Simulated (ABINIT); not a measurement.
# Beyond one shot: Te2W (P6_3/mmc)

How far does self-consistency move the gap of Te2W (P6_3/mmc)?

Program: ABINIT 10.8.3. Level of theory: PBEsol and many-body steps on it, plane waves. Results are calculated unless marked as measured.

## Step 1: The structure

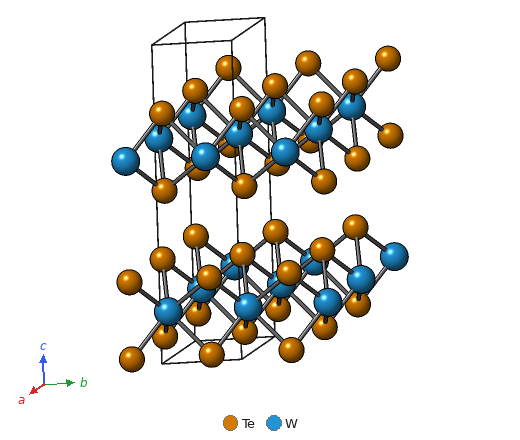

The starting structure, seen slightly off an axis (tellurium orange, tungsten blue). 3×3×1 cells are drawn.

The cell and positions are those that the Materials Project relaxed with its own functionals (PBE, PBE+U or r2SCAN), kept fixed. Spin-orbit coupling is left out unless a step names it.

## Step 2: Empty states on the mesh, 3×3×1 mesh, 203 bands

This step: ABINIT 10.8.3; DFT, PBEsol, plane waves, norm-conserving pseudopotentials.

The sums over transitions need many empty states on a uniform mesh; this step solves for them.

The input, run.abi:

```
acell 3*1.0 Angstrom
rprim 
  3.561546647824 -0.000000000006 0.000000000000
  -1.780773323907 3.084389873782 0.000000000000
  0.000000000000 0.000000000000 14.847225700000
ntypat 2
znucl 52 74
natom 6
typat 1 1 1 1 2 2
xred 
  0.333333333333 0.666666666667 0.870815100000
  0.666666666667 0.333333333333 0.129184900000
  0.666666666667 0.333333333333 0.370815100000
  0.333333333333 0.666666666667 0.629184900000
  0.333333333333 0.666666666667 0.250000000000
  0.666666666667 0.333333333333 0.750000000000
pp_dirpath "pseudos"
pseudos "Te.upf, W.upf"
ecut 58
ngkpt 3 3 1
nshiftk 1
shiftk 0 0 0
kptopt 1
chksymbreak 0
iscf -2
irdden 1
istwfk *1
nband 203
nbdbuf 18
tolwfr 1e-09
nstep 60
prtvol 0
indata_prefix "in"
outdata_prefix "out"
tmpdata_prefix "tmp"
```

The run is started by

```bash
$ OMP_NUM_THREADS=1 mpirun -n 3 abinit run.abi > log
```

Numbers of over 12 decimals in the logs are rounded to 6 here.

What it wrote:

```text
.Version 10.8.3 of ABINIT. v10.8.2 released Aug 2026.

 Symmetries : space group P6_3/m m c (#194); Bravais hP (primitive hexag.)
[... echo of the input left out ...]
== DATASET  1 ==================================================================
-   mpi_nproc: 3, omp_nthreads: 1 (-1 if OMP is not activated)

--- !DatasetInfo
iteration_state: {dtset: 1, }
dimensions: {natom: 6, nkpt: 3, mband: 203, nsppol: 1, nspinor: 1, nspden: 1, mpw: 23257, }
cutoff_energies: {ecut:  58.0, pawecutdg:  -1.0, }
[...]
1.84501    1.84501    1.84526    1.85267    1.86967    1.86967    1.87031    1.89106
   1.89469    1.89469    1.90406    1.93441    1.93441    1.94919    1.94923    1.95338
   1.96282    1.96470    1.97590
 prteigrs : prtvol=0 or 1, do not print more k-points.

== END DATASET(S) ==============================================================
================================================================================

 -outvars: echo values of variables after computation  --------
            nband         203
             nkpt           3
          spgroup         194
 [... the other variables as echoed above ...]

 Calculation completed.
```

Wall time 5.5 min (3 MPI ranks of Intel Xeon Platinum 8488C (Sapphire Rapids), shared host); peak memory 0.65 GiB; 17 min of CPU time.

Numbers from this step:

```
gap                                                           : 0.9402 eV
k of the valence top                                          : 0.3333, 0.3333, 0
k of the conduction bottom                                    : 0.3333, 0.3333, 0
least direct gap                                              : 0.9402 eV
k points computed                                             : 3
lowest point of the top converged band, above the valence top : 39.61 eV
```

On this mesh the gap is 0.940 eV.

The density comes from a self-consistent run that is not shown.

## Step 3: Screening, 3×3×1 mesh, 185 bands, screening to 108.8 eV

The RPA dielectric matrix is built and inverted for each q.

This step: RPA screening on PBEsol, plane waves, norm-conserving pseudopotentials.

Edit run.abi of step 2 so:

```diff
@@ -24,10 +24,11 @@
 chksymbreak 0
-iscf -2
-irdden 1
 istwfk *1
-nband 203
-nbdbuf 18
-tolwfr 1e-09
-nstep 60
-prtvol 0
+occopt 1
+irdwfk 1
+optdriver 3
+nband 185
+ecuteps 4
+inclvkb 2
+awtr 1
+symchi 1
 indata_prefix "in"
```

The run is started by

```bash
$ OMP_NUM_THREADS=1 mpirun -n 4 abinit run.abi > log
```

What it wrote:

```text
.Version 10.8.3 of ABINIT. v10.8.2 released Aug 2026.

 Symmetries : space group P6_3/m m c (#194); Bravais hP (primitive hexag.)
[... echo of the input left out ...]
== DATASET  1 ==================================================================
-   mpi_nproc: 4, omp_nthreads: 1 (-1 if OMP is not activated)

--- !DatasetInfo
iteration_state: {dtset: 1, }
dimensions: {natom: 6, nkpt: 3, mband: 185, nsppol: 1, nspinor: 1, nspden: 1, mpw: 23257, }
cutoff_energies: {ecut:  58.0, pawecutdg:  -1.0, }
electrons: {nelect:   1.24000000E+02, charge:   0.00000000E+00, occopt:   1.00000000E+00, tsmear:   1.00000000E-02, }

 SCREENING: Calculation of the susceptibility and dielectric matrices

 Based on a program developped by R.W. Godby, V. Olevano, G. Onida, and L. Reining.
 Incorporated in ABINIT by V. Olevano, G.-M. Rignanese, and M. Torrent.
.Using double precision arithmetic ; gwpc =  8

[... cell and pseudopotentials left out ...]
--------------------------------------------------------------------------------

 ==== K-mesh for the wavefunctions ====
 Number of points in the irreducible wedge :     3
[... list of points left out ...]
 Together with 24 symmetry operations and time-reversal symmetry
 yields     9 points in the full Brillouin Zone.

 ==== Q-mesh for the screening function ====
 Number of points in the irreducible wedge :     3
[... list of points left out ...]
 Together with 24 symmetry operations and time-reversal symmetry
 yields     9 points in the full Brillouin Zone.

 setmesh: FFT mesh size selected  =    32x   32x  128
          total number of points  =       131072

 vcoul_init : cutoff-mode = AUXILIARY_FUNCTION
 q-points for optical limit:   1
     1)      0.000010    0.000020    0.000030

- screening: taking advantage of time-reversal symmetry
- Maximum band index for partially occupied states nbvw = 62
- Remaining bands to be divided among processors   nbcw = 123
- Number of bands treated by each node ~30

 Number of electrons calculated from density =  124.0000; Expected =  124.0000
 average of density, n =  0.112661
 r_s =    1.2844
 omega_plasma =   32.3774 [eV]

 calculating chi0 at frequencies [eV] :
  1    0.000000E+00    0.000000E+00
  2    0.000000E+00    3.237737E+01

--------------------------------------------------------------------------------
  q-point number  1        q = ( 0.000000, 0.000000, 0.000000) [r.l.u.]
--------------------------------------------------------------------------------
[... chi0 elements left out ...]
 For q-point:  0.000010 0.000020 0.000030
  dielectric constant =  27.5940
  dielectric constant without local fields =  32.0276

  Average fulfillment of the sum rule on Im[epsilon] for q-point    1 :     51.12  [%]
[... wings left out ...]
  q-point number  2        q = ( 0.333333, 0.000000, 0.000000) [r.l.u.]
--------------------------------------------------------------------------------
[... chi0 elements left out ...]
  Average fulfillment of the sum rule on Im[epsilon] for q-point    2 :     47.27  [%]

 [... 1 further q-points ...]
```

It took 4 min on 4 MPI ranks; peak memory 4.2 GiB.

Numbers from this step:

```yaml
eps_infinity_with_local_fields_on_this_mesh_along_the_program_s_q_direction: 27.59
the_same_without_local_fields: 32.03
plasma_frequency: 32.38 eV
plane_waves_in_the_screening_matrix: 379
```

Local fields lower ε∞ by 14 %. On a Γ-centred mesh this coarse the value itself is usually too large, while a short band sum pulls it down.

## Step 4: G0W0

The self-energy is evaluated for the states that the input lists, and the levels follow from it, in one-shot runs by the linearised quasiparticle equation.

This step: G0W0 on PBEsol, plane waves, norm-conserving pseudopotentials.

Edit run.abi of step 3 so:

```diff
@@ -27,8 +27,17 @@
 irdwfk 1
-optdriver 3
+optdriver 4
 nband 185
+gwcalctyp 0
+ecutsigx 58
+symsigma 1
+nkptgw 2
+kptgw 
+  0.3333333333 0.3333333333 0.0000000000
+  0.0000000000 0.0000000000 0.0000000000
+bdgw 
+  61 64
+  61 64
 ecuteps 4
-inclvkb 2
-awtr 1
-symchi 1
+irdscr 1
+ppmodel 1
 indata_prefix "in"
```

What it wrote:

```text
.Version 10.8.3 of ABINIT. v10.8.2 released Aug 2026.

 Symmetries : space group P6_3/m m c (#194); Bravais hP (primitive hexag.)
[... echo of the input left out ...]
== DATASET  1 ==================================================================
-   mpi_nproc: 4, omp_nthreads: 1 (-1 if OMP is not activated)

--- !DatasetInfo
iteration_state: {dtset: 1, }
dimensions: {natom: 6, nkpt: 3, mband: 185, nsppol: 1, nspinor: 1, nspden: 1, mpw: 23257, }
cutoff_energies: {ecut:  58.0, pawecutdg:  -1.0, }
electrons: {nelect:   1.24000000E+02, charge:   0.00000000E+00, occopt:   1.00000000E+00, tsmear:   1.00000000E-02, }

 SIGMA: Calculation of the GW corrections

 Based on a program developped by R.W. Godby, V. Olevano, G. Onida, and L. Reining.
 Incorporated in ABINIT by V. Olevano, G.-M. Rignanese, and M. Torrent.
.Using double precision arithmetic ; gwpc =  8

[... cell and pseudopotentials left out ...]
--------------------------------------------------------------------------------

 ==== K-mesh for the wavefunctions ====
 Number of points in the irreducible wedge :     3
[... list of points left out ...]
 Together with 24 symmetry operations and time-reversal symmetry
 yields     9 points in the full Brillouin Zone.

 ==== Q-mesh for screening function ====
 Number of points in the irreducible wedge :     3
[... list of points left out ...]
 Together with 24 symmetry operations and time-reversal symmetry
 yields     9 points in the full Brillouin Zone.

 vcoul_init : cutoff-mode = AUXILIARY_FUNCTION
 q-points for optical limit:   1
     1)      0.000010    0.000020    0.000030
 setmesh: FFT mesh size selected  =    40x   40x  200
          total number of points  =       320000

 Number of electrons calculated from density =  124.0000; Expected =  124.0000
 average of density, n =  0.112661
 r_s =    1.2844
 omega_plasma =   32.3774 [eV]

 === KS Band Gaps ===
  >>>> For spin  1
   Minimum direct gap =   0.9403 [eV], located at k-point      :   0.3333  0.3333  0.0000
   Fundamental gap    =   0.9403 [eV], Top of valence bands at :   0.3333  0.3333  0.0000
                                       Bottom of conduction at :   0.3333  0.3333  0.0000
 SIGMA fundamental parameters:
 PLASMON POLE MODEL  1
 number of plane-waves for SigmaX                23257
 number of plane-waves for SigmaC and W            379
 number of plane-waves for wavefunctions         23257
 number of bands                                   185
 number of independent spin polarizations            1
 number of spinorial components                      1
 number of k-points in IBZ                           3
 number of q-points in IBZ                           3
 number of symmetry operations                      24
 number of k-points in BZ                            9
 number of q-points in BZ                            9
 number of frequencies for dSigma/dE                 9
 frequency step for dSigma/dE [eV]                0.25
 number of omega for Sigma on real axis              0
 max omega for Sigma on real axis  [eV]           0.00
 zcut for avoiding poles [eV]                     0.10

 EPSILON^-1 parameters (SCR file):
 dimension of the eps^-1 matrix on file            379
 dimension of the eps^-1 matrix used               379
 number of plane-waves for wavefunctions         23257
 number of bands                                   185
 number of q-points in IBZ                           3
 number of frequencies                               2
 number of real frequencies                          1
 number of imag frequencies                          1

 matrix elements of self-energy operator (all in [eV])

 Perturbative Calculation

--- !SelfEnergy_ee
iteration_state: {dtset: 1, }
kpoint     : [   0.333,    0.333,    0.000, ]
spin       : 1
KS_gap     :    0.940
QP_gap     :    1.439
Delta_QP_KS:    0.498
data: !SigmaeeData |
     Band     E0 <VxcDFT>   SigX SigC(E0)      Z dSigC/dE  Sig(E)    E-E0       E
       61   8.949 -14.529 -15.380   1.286   0.781  -0.280 -14.189   0.340   9.290
       62   9.105 -15.066 -15.835   1.283   0.780  -0.282 -14.665   0.401   9.506
       63  10.045 -15.600 -10.654  -3.787   0.776  -0.289 -14.701   0.899  10.944
       64  10.045 -15.600 -10.654  -3.787   0.776  -0.289 -14.701   0.899  10.944

--- !SelfEnergy_ee
iteration_state: {dtset: 1, }
kpoint     : [   0.000,    0.000,    0.000, ]
spin       : 1
KS_gap     :    3.037
QP_gap     :    3.366
Delta_QP_KS:    0.329
data: !SigmaeeData |
     Band     E0 <VxcDFT>   SigX SigC(E0)      Z dSigC/dE  Sig(E)    E-E0       E
       61   8.256 -13.941 -14.741   1.144   0.783  -0.277 -13.672   0.269   8.525
       62   9.026 -15.250 -15.613   0.919   0.782  -0.278 -14.815   0.435   9.461
       63  12.063 -14.799 -10.361  -3.477   0.795  -0.258 -14.035   0.764  12.827
       64  12.063 -14.799 -10.361  -3.477   0.795  -0.258 -14.035   0.764  12.827

== END DATASET(S) ==============================================================
================================================================================

 -outvars: echo values of variables after computation  --------
           etotal      0.0000000000E+00
            nband         185
             nkpt           3
          spgroup         194
 [... the other variables as echoed above ...]

 Calculation completed.
```

Run time: 22 s. Hardware: 4 MPI ranks; peak memory 2.4 GiB.

Numbers from this step:

```yaml
g0w0_gap_on_the_points_computed: 1.438 eV
starting_gap_on_the_mesh: 0.9402 eV
k_of_the_valence_top: 0.3333, 0.3333, 0
k_of_the_conduction_bottom: 0.3333, 0.3333, 0
z_at_the_valence_top: 0.78
z_at_the_conduction_bottom: 0.776
least_direct_g0w0_gap_on_the_computed_points: 1.438 eV
```

The gap on the mesh goes from 0.94 eV to 1.44 eV, a correction of +0.50 eV.

## Step 5: QSGW, cycle 1

This step: QSGW on PBEsol, plane waves, norm-conserving pseudopotentials.

Edit run.abi of step 4 so:

```diff
@@ -29,12 +29,14 @@
 nband 185
-gwcalctyp 0
+gwcalctyp 28
 ecutsigx 58
-symsigma 1
-nkptgw 2
+symsigma 0
+nkptgw 3
 kptgw 
+  0.0000000000 0.0000000000 0.0000000000
+  0.3333333333 0.0000000000 0.0000000000
   0.3333333333 0.3333333333 0.0000000000
-  0.0000000000 0.0000000000 0.0000000000
 bdgw 
-  61 64
-  61 64
+  49 68
+  49 68
+  49 68
 ecuteps 4
@@ -42,2 +44,3 @@
 ppmodel 1
+rhoqpmix 0.3
 indata_prefix "in"
```

What it wrote:

```text
.Version 10.8.3 of ABINIT. v10.8.2 released Aug 2026.

 Symmetries : space group P6_3/m m c (#194); Bravais hP (primitive hexag.)
[... echo of the input left out ...]
== DATASET  1 ==================================================================
-   mpi_nproc: 4, omp_nthreads: 1 (-1 if OMP is not activated)

--- !DatasetInfo
iteration_state: {dtset: 1, }
dimensions: {natom: 6, nkpt: 3, mband: 185, nsppol: 1, nspinor: 1, nspden: 1, mpw: 23257, }
cutoff_energies: {ecut:  58.0, pawecutdg:  -1.0, }
electrons: {nelect:   1.24000000E+02, charge:   0.00000000E+00, occopt:   1.00000000E+00, tsmear:   1.00000000E-02, }

 SIGMA: Calculation of the GW corrections

 Based on a program developped by R.W. Godby, V. Olevano, G. Onida, and L. Reining.
 Incorporated in ABINIT by V. Olevano, G.-M. Rignanese, and M. Torrent.
.Using double precision arithmetic ; gwpc =  8

[... cell and pseudopotentials left out ...]
--------------------------------------------------------------------------------

 ==== K-mesh for the wavefunctions ====
 Number of points in the irreducible wedge :     3
[... list of points left out ...]
 Together with 24 symmetry operations and time-reversal symmetry
 yields     9 points in the full Brillouin Zone.

 ==== Q-mesh for screening function ====
 Number of points in the irreducible wedge :     3
[... list of points left out ...]
 Together with 24 symmetry operations and time-reversal symmetry
 yields     9 points in the full Brillouin Zone.

 vcoul_init : cutoff-mode = AUXILIARY_FUNCTION
 q-points for optical limit:   1
     1)      0.000010    0.000020    0.000030
 setmesh: FFT mesh size selected  =    40x   40x  200
          total number of points  =       320000

 Number of electrons calculated from density =  124.0000; Expected =  124.0000
[...]
--- !SelfEnergy_ee
iteration_state: {dtset: 1, }
kpoint     : [   0.333,    0.000,    0.000, ]
spin       : 1
KS_gap     :    2.310
QP_gap     :    3.015
Delta_QP_KS:    0.705
data: !SigmaeeData |
     Band     E_DFT   <VxcDFT>   E(N-1)  <Hhartree>   SigX  SigC[E(N-1)]    Z     dSigC/dE  Sig[E(N)]  DeltaE  E(N)_pert E(N)_diago
[...]
--- !SelfEnergy_ee
iteration_state: {dtset: 1, }
kpoint     : [   0.333,    0.333,    0.000, ]
spin       : 1
KS_gap     :    0.940
QP_gap     :    1.585
Delta_QP_KS:    0.645
data: !SigmaeeData |
     Band     E_DFT   <VxcDFT>   E(N-1)  <Hhartree>   SigX  SigC[E(N-1)]    Z     dSigC/dE  Sig[E(N)]  DeltaE  E(N)_pert E(N)_diago
[...]
67    11.759   -15.397    11.759    27.156   -10.533    -3.790     1.000     0.000   -14.323     1.074    12.833    12.856
       68    11.759   -15.397    11.759    27.156   -10.533    -3.790     1.000     0.000   -14.323     1.074    12.833    12.857

 New Fermi energy :        3.826774E-01 Ha ,    1.041318E+01 eV

 === QP Band Gaps ===
  >>>> For spin  1
   Minimum direct gap =   1.5843 [eV], located at k-point      :   0.3333  0.3333  0.0000
   Fundamental gap    =   1.5843 [eV], Top of valence bands at :   0.3333  0.3333  0.0000
                                       Bottom of conduction at :   0.3333  0.3333  0.0000

 writing QP data on file : out_QPS

 Convergence of QP corrections
 >>>>> For spin  1 <<<<<
.  kptgw no:  1; Maximum DeltaE = (   0.000   0.000) for band index: 18
.  kptgw no:  2; Maximum DeltaE = (   0.000   0.000) for band index: 18
.  kptgw no:  3; Maximum DeltaE = (   0.495   0.000) for band index: 16

== END DATASET(S) ==============================================================
================================================================================

 -outvars: echo values of variables after computation  --------
           etotal      0.0000000000E+00
            nband         185
             nkpt           3
          spgroup         194
 [... the other variables as echoed above ...]

 Calculation completed.
```

Wall time 2.9 min (4 MPI ranks); peak memory 3.9 GiB.

This step gave:

```yaml
quasiparticle_gap_on_the_points_computed: 1.584 eV
gap_of_the_density_functional_on_the_mesh: 0.9402 eV
k_of_the_valence_top: 0.3333, 0.3333, 0
k_of_the_conduction_bottom: 0.3333, 0.3333, 0
z_at_the_valence_top: 1
z_at_the_conduction_bottom: 1
least_direct_quasiparticle_gap_on_the_computed_points: 1.584 eV
```

Against G0W0 in ABINIT (3×3×1 mesh, 185 bands, screening to 108.8 eV, Godby-Needs plasmon pole), the gap moves by +0.146 eV.

[end of part 1 of 3]

[Paths, hosts, dates, memory and timing lines, banners, echoed tables and standing remarks are left out of the program output.]

[Logs are printed without paths, hosts, clocks, repeated set-up lines and the standing remarks that a program may print on its own settings, such as how far it seeks lower states.]

[Runs of the session that timed out or met a known fault of the program may be left out.]

[Hosts, paths, dates, database ids (printed as entryN), source tags and the programs' standing remarks are cut or masked in the printed files.]

[G0W0 gaps are taken among the corrected bands and points alone; a level outside them can change the order at an edge.]

[Where the unnamed code stands beside ABINIT at settings called matched, ABINIT's density can come from a denser mesh and the files from another edition; pairs whose starting gaps differed by over 0.03 eV were left out, so agreement reads better than it is.]
